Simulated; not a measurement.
# SnSe2: the band gap under zero-point and thermal motion

Wanted: the zero-point renormalisation and temperature dependence of the gap of SnSe2. The cell was relaxed beforehand at this level; its volume lies 0.7 % over that of the starting entry.

Main program and level: unnamed code; DFT PBEsol, scalar-relativistic, plane waves, PAW.

This is a report of a sequence of runs, with most program output left out.

In doubt: the program warns that the response may not be converged on this k-mesh (step 4), which bears on the force constants and all frequencies.

## (1) The starting structure

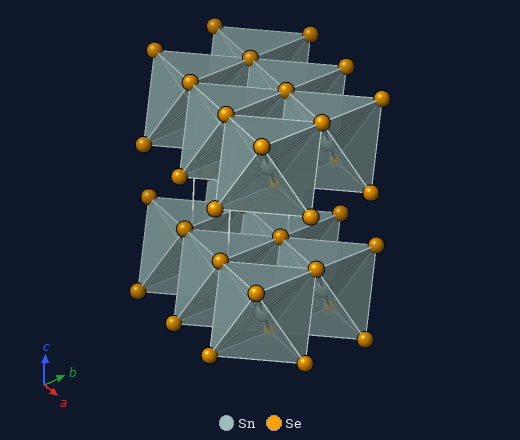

The starting structure, seen slightly off an axis (tin teal, selenium orange). 2×1×1 cells are drawn. Some periodic images of atoms are drawn too.

## (2) Tighter thresholds

The runs that follow take small differences, which need a base closer to rest than an ordinary relaxation gives.

The input, input.yaml:

```yaml
crystal:
  lattice:
    - [3.8186463827, 0.0, 0.0]
    - [-1.9093231914, 3.3070447755, 0.0]
    - [0.0, 0.0, 6.155821449]
  atoms:
    - { symbol: Sn, position: [0.0, 0.0, 0.0] }
    - { symbol: Se, position: [0.3333333333, 0.6666666667, 0.2576911849] }
    - { symbol: Se, position: [0.6666666667, 0.3333333333, 0.7423088151] }
kpoints:
  mp_grid: { grid: [12, 12, 6] }
hamiltonian:
  xc: pbesol
scf:
  occupations: { method: fixed }
output:
  forces: true
  stress: true
  eigenvalues: true
relax:
  adjacent_minimum: "off"
  f_tol: 0.001
  max_steps: 60
  cell: { stress_tol: 0.01 }
```

Started as:

```sh
dft run input.yaml --threads 16 --pin off --max-ram 61440MiB --backend cuda --events-out ev --progress --plain --runs-dir out
```

Wall time 3.9 s (1 × NVIDIA GB200 with 16 threads of Arm Neoverse V2, shared host); peak memory 1.1 GiB.

Little changed from the start: no atom moved by 0.005 Å and no cell edge by 0.1 %.

This step gave:

| Quantity | Value |
| --- | --- |
| free energy | -16799.2210 eV |
| pressure | 6.12e-4 GPa |
| energy per atom | -5599.7403 eV |
| volume per atom | 25.90 Å³ |
| VBM k | 0.08333, 0.08333, 0 |
| CBM k | 0, 0.4167, 0.3333 |
| gap on the ground-state mesh | 0.4944 eV |
| direct gap on the ground-state mesh | 0.9966 eV |

## (3) Effective masses

The curvature is taken from levels at small steps around each extremum, in 13 directions and at two step lengths.

The input, input.yaml:

```yaml
crystal:
  lattice:
    - [3.8178116387, 0.0, 0.0]
    - [-1.9089058194, 3.3063218659, 0.0]
    - [0.0, 0.0, 6.1563051943]
  atoms:
    - { symbol: Sn, position: [0.0, 0.0, 0.0] }
    - { symbol: Se, position: [0.3333333333, 0.6666666667, 0.2577212256] }
    - { symbol: Se, position: [0.6666666667, 0.3333333333, 0.7422787744] }
kpoints:
  mp_grid: { grid: [12, 12, 6] }
hamiltonian:
  xc: pbesol
scf:
  occupations: { method: gaussian, width: 0.01 }
  n_extra_bands: 9
output:
  eigenvalues: true
  eigenstates:
    kpoints:
      - [0.0, 0.451456404, 0.343282495]
      - [0.004860989, 0.44902591, 0.343282495]
      - [0.0, 0.455666144, 0.343282495]
      - [0.0, 0.451456404, 0.351120946]
      - [0.003437238, 0.45271452, 0.343282495]
      - [0.003437238, 0.446761049, 0.343282495]
      - [0.003437238, 0.449737785, 0.348825117]
      - [0.003437238, 0.449737785, 0.337739873]
      [... 204 more points cut here ...]
checkpoint:
  read: start.run
  write: ck
  compress: false
  write_wavefunctions: false
  write_every: 100000
```

Wall time 1.8 s (1 × NVIDIA GB200 with 16 threads); peak memory 1.1 GiB; 4 s of CPU time.

Numbers from this step:

```
gap                             : 0.4664 eV
least direct gap at the extrema : 0.9966 eV
```

Principal masses from central differences at 0.008 and 0.03 1/Å; none where several bands meet, where no mass tensor could be fitted or where the gap at the point is too small for a parabola. Band extrema:

| band | point | k1 | k2 | k3 | valleys in the zone | degeneracy | E - E_VBM (eV) | direct gap there (eV) | m1 (m_e) | m2 (m_e) | m3 (m_e) | DOS mass of one valley (m_e) | conductivity mass (m_e) | non-parabolicity (1/eV) |
| --- | --- | --- | --- | --- | --- | --- | --- | --- | --- | --- | --- | --- | --- | --- |
| conduction | (0,0.45,0.34) | 0 | 0.4515 | 0.3433 | 6 | 1 | 0.4664 | 1.125 | 0.181 | 0.281 | 0.615 | 0.315 | 0.28 | - |
| conduction | (0,0,0) | 0 | 0 | 0 | 1 | 1 | 0.8532 | 0.9966 | 0.0924 | 0.0924 | 0.1 | 0.095 | 0.0949 | 0.74 |
| conduction | (0.33,0.33,0) | 0.3333 | 0.3333 | 0 | 2 | 1 | 1.007 | 2.738 | 0.365 | 0.66 | 0.66 | 0.542 | 0.52 | - |
| valence | (0.08,0.08,0) | 0.0808 | 0.0808 | 0 | 6 | 1 | 0 | 2.043 | 0.354 | 1.59 | 1.94 | 1.03 | 0.757 | - |

Cartesian directions of the cell. Directional masses, by row:

```
      band          point  branch from the edge  offset from the edge (eV)  m along 100 (m_e)  m along 010 (m_e)  m along 001 (m_e)  m along 110 (m_e)  m along 101 (m_e)  m along 011 (m_e)  m along 111 (m_e)
conduction  (0,0.45,0.34)                     1                          0              0.181              0.615              0.281              0.279               0.22              0.389              0.281
conduction        (0,0,0)                     1                          0             0.0925             0.0925                0.1             0.0925             0.0962             0.0962             0.0949
conduction  (0.33,0.33,0)                     1                          0              0.661              0.661              0.366              0.661               0.47               0.47               0.52
   valence  (0.08,0.08,0)                     1                          0               1.32               1.49              0.394               1.57               1.01              0.504              0.921
```

The refined gap is 0.466 eV, 28 meV under the value on the ground-state mesh, which misses an extremum.

## (4) Linear response at Γ

The response to fields and displacements at Γ gives ε∞, the Born charges and the optical modes.

input.yaml, the sections that differ from step 3:

```yaml
scf:
  occupations: { method: fixed }
output:
  eigenvalues: true
phonons:
  method: dfpt
  dielectric: true
  rigid_motions: translations
# crystal, kpoints, hamiltonian: as in step 3
# checkpoint: removed
```

Wall time 23 s (1 × NVIDIA GB200 with 16 threads); peak memory 5.6 GiB; 2.6 min of CPU time.

This step gave:

* point group: -3m

ε∞:

```
12.62  0.00  0.00
 0.00 12.62  0.00
 0.00  0.00 10.75
```

ε₀ (ions relaxed, fixed cell):

```
24.47  0.00  0.00
 0.00 24.47  0.00
 0.00  0.00 11.46
```

Born charge (rows field, columns displacement) (e), principal values of the symmetric part by kind of site:

| atom | atoms with these values | low | middle | high | mean |
| --- | --- | --- | --- | --- | --- |
| Sn1 | 1 | 2.13 | 5.13 | 5.13 | 4.13 |
| Se2 | 2 | -2.57 | -2.57 | -1.06 | -2.06 |

In full for Se2:

```
-2.57  0.00  0.00
 0.00 -2.57  0.00
 0.00  0.00 -1.06
```

Transverse modes. Lines of the infrared spectrum (strongest = 100):

| position (cm⁻¹) | label | IR intensity ((D/A)^2/amu), degenerate modes summed, relative |
| --- | --- | --- |
| 119 | Eg | 0.0 |
| 144 | Eu | 100 |
| 180 | A1g | 0.0 |
| 244 | A2u | 8.6 |

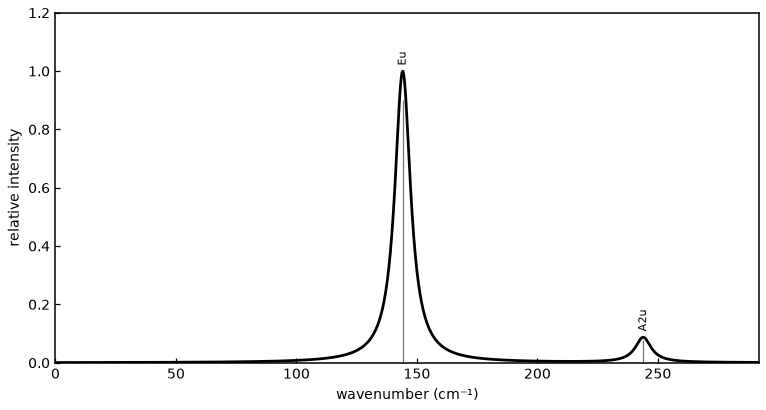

The infrared spectrum, broadened with Lorentzians of width 8 cm⁻¹; bars mark the lines.

No LO-TO term; unit eigenvectors of the mass-weighted matrix. Modes at Γ, with each element's share of the kinetic energy:

| mode | frequency (cm⁻¹) | symmetry | Sn % | Se % |
| --- | --- | --- | --- | --- |
| 1 | 0.0 | - | 43 | 57 |
| 2 | 0.0 | - | 43 | 57 |
| 3 | 0.0 | - | 43 | 57 |
| 4 | 118.6 | Eg | 0 | 100 |
| 5 | 118.6 | Eg | 0 | 100 |
| 6 | 144.1 | Eu | 57 | 43 |
| 7 | 144.1 | Eu | 57 | 43 |
| 8 | 179.9 | A1g | 0 | 100 |
| 9 | 243.9 | A2u | 57 | 43 |

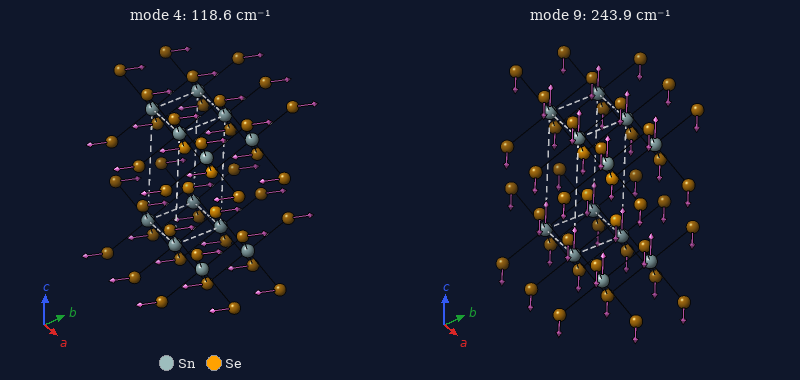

Displacement patterns of modes 4 and 9 at Γ; arrows are exaggerated. 2×1×1 cells are drawn. Some periodic images of atoms are drawn too.

The ions raise the dielectric constant from 12.0 to 20.1, as means over the axes. At Γ itself the modes leave out the LO-TO term; with it the longitudinal polar modes lie above their transverse partners. The program warns that the force constants are not converged on this k-mesh, which bears on the modes and on the static constant.

## (5) Phonons, q mesh 2×2×1

input.yaml, the sections that differ from step 4:

```yaml
phonons:
  method: dfpt
  qmesh: [2, 2, 1]
  temperatures: { t_max: 1000, t_step: 50 }
  qpath:
    path:
      - [[0.0, 0.0, 0.0], [0.5, 0.0, 0.0], [0.33333333, 0.33333333, 0.0], [0.0, 0.0, 0.0], [0.0, 0.0, 0.5], [0.5, 0.0, 0.5], [0.33333333, 0.33333333, 0.5], [0.0, 0.0, 0.5]]
      - [[0.5, 0.0, 0.5], [0.5, 0.0, 0.0]]
      - [[0.33333333, 0.33333333, 0.0], [0.33333333, 0.33333333, 0.5]]
    npoints: 10
# crystal, kpoints, hamiltonian, scf, output: as in step 4
```

The job ended after 3.8 s (1 × NVIDIA GB200 with 16 threads; peak memory 2.5 GiB).

This step gave:

```
lowest frequency on the path                            : -3.737 cm⁻¹
zero point energy                                       : 0.07264 eV/cell
unstable on mesh                                        : no
share of imaginary modes                                : 5.00e-4
highest frequency on the path or at a solved wavevector : 250 cm⁻¹
mean frequency                                          : 130.3 cm⁻¹
Debye temperature (second moment)                       : 261 K, from the second moment of the spectrum
logarithmic mean frequency                              : 116.2 cm⁻¹
```

No LO-TO term. The phonon branches at the labelled points (cm⁻¹):

| point | branch 1 | branch 2 | branch 3 | branch 4 | branch 5 | branch 6 | branch 7 | branch 8 | branch 9 |
| --- | --- | --- | --- | --- | --- | --- | --- | --- | --- |
| Γ | 0 | 0 | 0 | 119 | 119 | 144 | 144 | 180 | 244 |
| M | 55 | 70 | 100 | 122 | 146 | 157 | 169 | 171 | 217 |
| K | 9 | 118 | 118 | 133 | 133 | 152 | 166 | 191 | 191 |
| Γ | 0 | 0 | 0 | 119 | 119 | 144 | 144 | 180 | 244 |
| A | 51 | 51 | 61 | 94 | 94 | 153 | 153 | 160 | 250 |
| L | 41 | 73 | 118 | 128 | 142 | 146 | 162 | 172 | 221 |
| H | 56 | 104 | 104 | 122 | 149 | 149 | 180 | 187 | 187 |
| A | 51 | 51 | 61 | 94 | 94 | 153 | 153 | 160 | 250 |
| jump to L | 41 | 73 | 118 | 128 | 142 | 146 | 162 | 172 | 221 |
| M | 55 | 70 | 100 | 122 | 146 | 157 | 169 | 171 | 217 |
| jump to K | 9 | 118 | 118 | 133 | 133 | 152 | 166 | 191 | 191 |
| H | 56 | 104 | 104 | 122 | 149 | 149 | 180 | 187 | 187 |

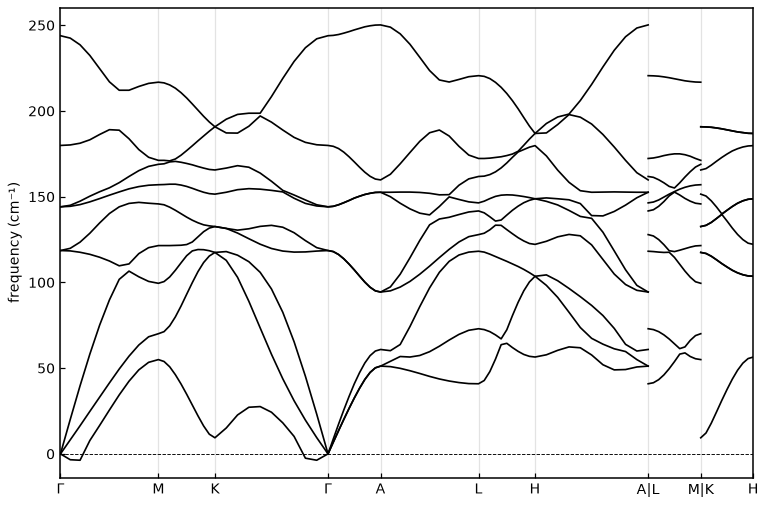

Phonon branches along the path.

The phonon density of states has structure finer than the step of the table below, so its rows give means over 20 cm⁻¹, whole bins alone (the curve runs from -5 to 251 cm⁻¹). Peaks (cm⁻¹: height): 57.0: 0.0521, 117.0: 0.0886, 151.0: 0.148, 187.0: 0.0601, 215.0: 0.0522.

Tetrahedra on 20 20 10, mean over bins of 2 cm⁻¹. Phonon density of states against wavenumber; means over each step:

| wavenumber (cm⁻¹) | phonon density of states (1/cm⁻¹/cell) |
| --- | --- |
| 20 | 0.00913 |
| 40 | 0.0331 |
| 60 | 0.0436 |
| 80 | 0.0190 |
| 100 | 0.0369 |
| 120 | 0.0600 |
| 140 | 0.0804 |
| 160 | 0.0632 |
| 180 | 0.0446 |
| 200 | 0.0270 |
| 220 | 0.0261 |
| 240 | 0.00634 |

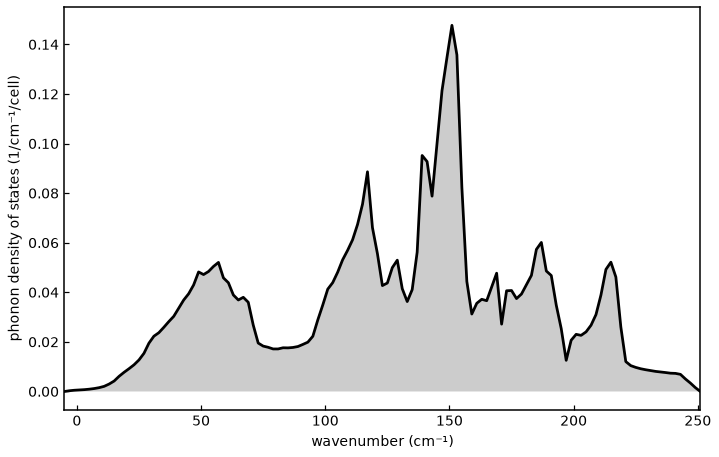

Phonon density of states against wavenumber.

## (6) The crystal at rest, 12 atoms

The undisplaced cell with the same mesh and settings, so that errors cancel in the differences.

System of this step: SnSe2. It takes space group P-3m1 (No. 164, trigonal). The conventional cell has a = 3.818 Å, b = 3.818 Å, c = 6.156 Å, α = 90.00°, β = 90.00°, γ = 120.00°. Nearest to Sn lie 6 Se at 2.72 Å. Se has 3 Sn at 2.72 Å nearest. Farther neighbours and most contacts between anions are not listed.

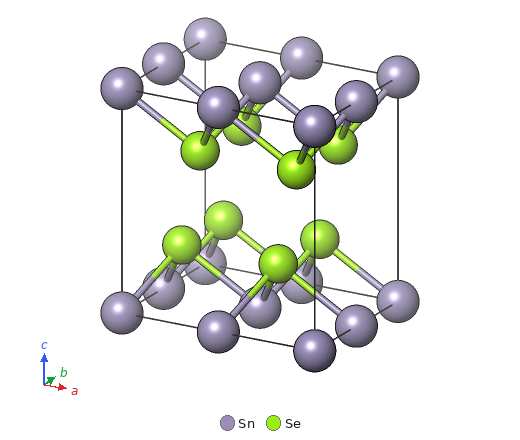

The cell of this step (tin purple, selenium green). Bonds to atoms that aren't drawn are left out. Some periodic images of atoms are drawn too.

The input, input.yaml:

```yaml
crystal:
  lattice:
    - [7.6356232773, 1.0e-10, 0.0]
    - [-3.8178116387, 6.6126437318, 0.0]
    - [0.0, 0.0, 6.1563051943]
  atoms:
    - { symbol: Sn, position: [0.0, 0.0, 0.0] }
    - { symbol: Sn, position: [0.5, 0.0, 0.0] }
    - { symbol: Sn, position: [0.0, 0.5, 0.0] }
    - { symbol: Sn, position: [0.5, 0.5, 0.0] }
    - { symbol: Se, position: [0.1666666667, 0.3333333333, 0.2577212256] }
    - { symbol: Se, position: [0.6666666667, 0.3333333333, 0.2577212256] }
    - { symbol: Se, position: [0.1666666667, 0.8333333333, 0.2577212256] }
    - { symbol: Se, position: [0.6666666667, 0.8333333333, 0.2577212256] }
    - { symbol: Se, position: [0.3333333333, 0.1666666667, 0.7422787744] }
    - { symbol: Se, position: [0.8333333333, 0.1666666667, 0.7422787744] }
    - { symbol: Se, position: [0.3333333333, 0.6666666667, 0.7422787744] }
    - { symbol: Se, position: [0.8333333333, 0.6666666667, 0.7422787744] }
kpoints:
  mp_grid: { grid: [3, 3, 3] }
hamiltonian:
  xc: pbesol
scf:
  occupations: { method: gaussian, width: 0.01 }
  n_extra_bands: 8
output:
  stress: true
  eigenvalues: true
  eigenstates:
    kpoints:
      - [0.676848914, 0.161552431, 0.99998436]
      - [0.838401346, 0.838447569, 0.99998436]
      - [0.838401346, 0.323151086, 1.564e-05]
      - [0.097087192, 0.902912808, 0.656717505]
      - [1.0, 0.097087192, 0.656717505]
      - [0.097087192, 0.0, 0.343282495]
```

Run time: 1.5 s. Hardware: 1 × NVIDIA GB200 with 16 threads; peak memory 1.1 GiB; 2.9 s of CPU time.

This step gave:

```
free energy     : -67196.7936 eV
pressure        : 0.06786 GPa
energy per atom : -5599.7328 eV
```

From the run's Fermi level; bands 1 to 92 are filled. Levels at the listed points:

| k1 | k2 | k3 | band 90 (eV) | band 91 (eV) | band 92 (eV) | band 93 (eV) | band 94 (eV) | band 95 (eV) |
| --- | --- | --- | --- | --- | --- | --- | --- | --- |
| 0.6768 | 0.1616 | 1 | -0.7234 | -0.7082 | -0.2156 | 1.062 | 1.164 | 1.164 |
| 0.8384 | 0.8384 | 1 | -0.7234 | -0.7082 | -0.2156 | 1.062 | 1.164 | 1.164 |
| 0.8384 | 0.3232 | 0 | -0.7234 | -0.7082 | -0.2156 | 1.062 | 1.164 | 1.164 |
| 0.0971 | 0.9029 | 0.6567 | -0.8031 | -0.6357 | -0.3412 | 0.2472 | 0.4947 | 0.4947 |
| 1 | 0.0971 | 0.6567 | -0.8031 | -0.6357 | -0.3412 | 0.2472 | 0.4947 | 0.4947 |
| 0.0971 | 0 | 0.3433 | -0.8031 | -0.6357 | -0.3412 | 0.2472 | 0.4947 | 0.4947 |

The run ends at a pressure of 0.07 GPa.

## (7) Displaced supercell, sign 1

All modes are displaced at once by their r.m.s. amplitudes at 0 K with random signs.

input.yaml, the sections that differ from step 6:

```yaml
crystal:
  lattice:
    - [7.6356232773, 1.0e-10, 0.0]
    - [-3.8178116387, 6.6126437318, 0.0]
    - [0.0, 0.0, 6.1563051943]
  atoms:
    - { symbol: Sn, position: [-0.0038918157, -0.003971562, 0.0062265263] }
    - { symbol: Sn, position: [0.4948058128, 0.0002973247, -0.0120185004] }
    - { symbol: Sn, position: [0.0049104799, 0.5046012766, -0.0087482035] }
    - { symbol: Sn, position: [0.4940790727, 0.493151354, 0.00861692] }
    - { symbol: Se, position: [0.1759017327, 0.3354600537, 0.2588661521] }
    - { symbol: Se, position: [0.6783997853, 0.3452432594, 0.2650217712] }
    - { symbol: Se, position: [0.1620976374, 0.8317143997, 0.2617669649] }
    - { symbol: Se, position: [0.6592891216, 0.8371257557, 0.257595519] }
    - { symbol: Se, position: [0.3371888981, 0.1724246974, 0.7399293119] }
    - { symbol: Se, position: [0.839317878, 0.1699566684, 0.7425965305] }
    - { symbol: Se, position: [0.3305877112, 0.659340775, 0.7412891291] }
    - { symbol: Se, position: [0.8323943211, 0.6576358093, 0.7418385215] }
# kpoints, hamiltonian, scf, output: as in step 6
```

Run time: 1.8 s. Hardware: 1 × NVIDIA GB200 with 16 threads; peak memory 1.2 GiB; 4.8 s of CPU time.

Numbers from this step:

```
free energy     : -67196.6518 eV
pressure        : -0.1447 GPa
energy per atom : -5599.7210 eV
```

From the run's Fermi level; bands 1 to 92 are filled. Levels at the listed points:

| k1 | k2 | k3 | band 90 (eV) | band 91 (eV) | band 92 (eV) | band 93 (eV) | band 94 (eV) | band 95 (eV) |
| --- | --- | --- | --- | --- | --- | --- | --- | --- |
| 0.6768 | 0.1616 | 1 | -0.6853 | -0.5614 | -0.1783 | 1.053 | 1.087 | 1.263 |
| 0.8384 | 0.8384 | 1 | -0.7052 | -0.6402 | -0.1861 | 0.9928 | 1.176 | 1.195 |
| 0.8384 | 0.3232 | 0 | -0.6733 | -0.6011 | -0.1846 | 0.9944 | 1.178 | 1.208 |
| 0.0971 | 0.9029 | 0.6567 | -0.7293 | -0.5859 | -0.2637 | 0.225 | 0.4727 | 0.5405 |
| 1 | 0.0971 | 0.6567 | -0.7359 | -0.5505 | -0.3154 | 0.2169 | 0.3862 | 0.6018 |
| 0.0971 | 0 | 0.3433 | -0.6993 | -0.588 | -0.2821 | 0.2024 | 0.465 | 0.5574 |

The run ends at a pressure of -0.14 GPa.

## (8) Thermal line, sign -1

The mirror configuration, which cancels the odd orders.

input.yaml, the sections that differ from step 7:

```yaml
crystal:
  lattice:
    - [7.6356232773, 1.0e-10, 0.0]
    - [-3.8178116387, 6.6126437318, 0.0]
    - [0.0, 0.0, 6.1563051943]
  atoms:
    - { symbol: Sn, position: [0.0038918157, 0.003971562, -0.0062265263] }
    - { symbol: Sn, position: [0.5051941872, -0.0002973247, 0.0120185004] }
    - { symbol: Sn, position: [-0.0049104799, 0.4953987234, 0.0087482035] }
    - { symbol: Sn, position: [0.5059209273, 0.506848646, -0.00861692] }
    - { symbol: Se, position: [0.1574316006, 0.331206613, 0.2565762991] }
    - { symbol: Se, position: [0.654933548, 0.3214234073, 0.25042068] }
    - { symbol: Se, position: [0.1712356959, 0.834952267, 0.2536754863] }
    - { symbol: Se, position: [0.6740442117, 0.829540911, 0.2578469322] }
    - { symbol: Se, position: [0.3294777685, 0.1609086359, 0.7446282369] }
    - { symbol: Se, position: [0.8273487886, 0.1633766649, 0.7419610183] }
    - { symbol: Se, position: [0.3360789555, 0.6739925583, 0.7432684197] }
    - { symbol: Se, position: [0.8342723456, 0.6756975241, 0.7427190273] }
# kpoints, hamiltonian, scf, output: as in step 7
```

The job ended after 1.7 s (1 × NVIDIA GB200 with 16 threads; peak memory 1.2 GiB).

Numbers from this step:

| Item | Value |
| --- | --- |
| free energy | -67196.6531 eV |
| pressure | 0.7016 GPa |
| energy per atom | -5599.7211 eV |

From the run's Fermi level; bands 1 to 92 are filled. Levels at the listed points:

| k1 | k2 | k3 | band 90 (eV) | band 91 (eV) | band 92 (eV) | band 93 (eV) | band 94 (eV) | band 95 (eV) |
| --- | --- | --- | --- | --- | --- | --- | --- | --- |
| 0.6768 | 0.1616 | 1 | -0.6609 | -0.6305 | -0.1705 | 1.098 | 1.119 | 1.33 |
| 0.8384 | 0.8384 | 1 | -0.6577 | -0.626 | -0.1664 | 1.109 | 1.202 | 1.28 |
| 0.8384 | 0.3232 | 0 | -0.6519 | -0.6175 | -0.1691 | 1.08 | 1.196 | 1.298 |
| 0.0971 | 0.9029 | 0.6567 | -0.7388 | -0.5885 | -0.3091 | 0.2571 | 0.5812 | 0.6045 |
| 1 | 0.0971 | 0.6567 | -0.7272 | -0.579 | -0.308 | 0.354 | 0.4453 | 0.6814 |
| 0.0971 | 0 | 0.3433 | -0.7156 | -0.5968 | -0.3062 | 0.2638 | 0.5762 | 0.6171 |

The run ends at a pressure of 0.70 GPa.

(Continued in part 2 of 3.)

[Launcher and loader lines and one remark on files are left out of these logs.]

[Logs are printed without paths, hosts, clocks, repeated set-up lines and the standing remarks that a program may print on its own settings, such as how far it seeks lower states.]

[Hosts, paths, dates, database ids (printed as entryN), source tags and the programs' standing remarks are cut or masked in the printed files.]
